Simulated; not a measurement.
# C$_{2}$HBCl: single-point calculation

C$_{2}$HBCl, multiplicity 2, computed with UKS B3LYP-D4/def2-TZVPP.

The geometry comes from this level: PBE0-D4/def2-TZVP.

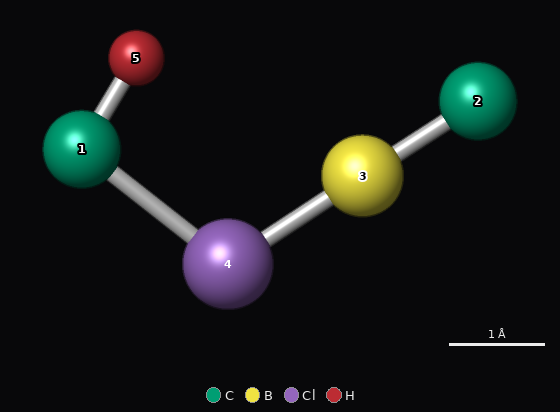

The structure as given in the input (ball-and-stick view, seen on its broad side; atoms are numbered from 1 in the order of the input). Bond lengths as drawn: B–C 1.45 Å, B–Cl 1.70 Å, C–Cl 1.96 Å and C–H 1.12 Å.

The input:
```yaml
crystal:
  periodic: [false, false, false]
  atoms:
    - {symbol: C, position_ang: [1.804733, 0.295011, 0.295928]}
    - {symbol: C, position_ang: [-2.278662, -0.700938, 0.024175]}
    - {symbol: B, position_ang: [-1.075926, -0.002347, -0.386627]}
    - {symbol: Cl, position_ang: [0.323567, 0.820295, -0.876455]}
    - {symbol: H, position_ang: [1.226288, -0.412030, 0.942967]}
basis:
  gaussian: {orbitals: def2-TZVPP}
magnetization: {spin_polarized: true, initial_magnetization: 1}
hamiltonian: {xc: {name: B3LYP}, dispersion: d4}
```

Launch command:
```bash
dft run in.yaml --threads 2 --pin off --events-out ev --progress --plain --max-ram 4352MiB
```

The program's output:
```
Functional definition: B3LYP
  name "B3LYP"
  cite "Stephens, Devlin, Chabalowski & Frisch, J. Phys. Chem. 98, 11623 (1994) doi:10.1021/j100096a001"
  cite "Becke, Phys. Rev. A 38, 3098 (1988) doi:10.1103/PhysRevA.38.3098"
  cite "Lee, Yang & Parr, Phys. Rev. B 37, 785 (1988) doi:10.1103/PhysRevB.37.785"
  cite "Vosko, Wilk & Nusair, Can. J. Phys. 58, 1200 (1980) doi:10.1139/p80-159"
  parameter a0 = 0.2
  parameter ax = 0.72
  parameter ac = 0.81
  exchange = (1 - a0 - ax)*slater_x + ax*b88_x + a0*exact_x
  correlation = (1 - ac)*vwn_rpa_c + ac*lyp_c
901 factors; their error is unknown
mean field evaluation 1: about -15267.6246 eV, gradient 4.3e1 eV
mean field evaluation 2: about -15135.0456 eV, gradient 1.1e2 eV
mean field evaluation 4: about -15256.9918 eV, gradient 5.1e1 eV
mean field evaluation 8: about -15279.4304 eV, gradient 3.1e0 eV
mean field evaluation 16: about -15279.5545 eV, gradient 7.7e-2 eV
mean field evaluation 32: about -15280.1221 eV, gradient 1.4e-5 eV
mean field evaluation 64: about -15280.2781 eV, gradient 1.3e-4 eV
mean field evaluation 96: about -15280.1221 eV, gradient 3.6e-4 eV
mean field evaluation 128: about -15279.5338 eV, gradient 6.3e0 eV
mean field -15280.27805707 eV, -561.5398612528 hartree, gradient 5.2e-6 eV, S^2 1.668915; 10 other end points of the search recorded, 0 dependent functions left out
reference -15280.27831257 eV, -561.5398706423 hartree; 18, 17 occupied and 131, 132 virtual orbitals, 901 factors
Total energy: -15280.45644046 eV, -561.5464167214 hartree
```

Results in brief:

| quantity | value |
| --- | --- |
| outcome | converged |
| total energy | −15280.4564 eV |
| mean-field energy | −15280.2783 eV |
| dispersion energy | −0.1781 eV |
| ⟨S²⟩ | 1.669 |
| SCF solution under orbital rotations | stable |
| hardware | 2 threads of Arm Neoverse V1, 23 GiB of memory available, shared host |
| wall time | 24 s (CPU time 47 s) |
| peak memory | 0.45 GiB |

Notes:

⟨S²⟩ is 1.67 against 0.75 for a pure state: the solution is spin-contaminated.
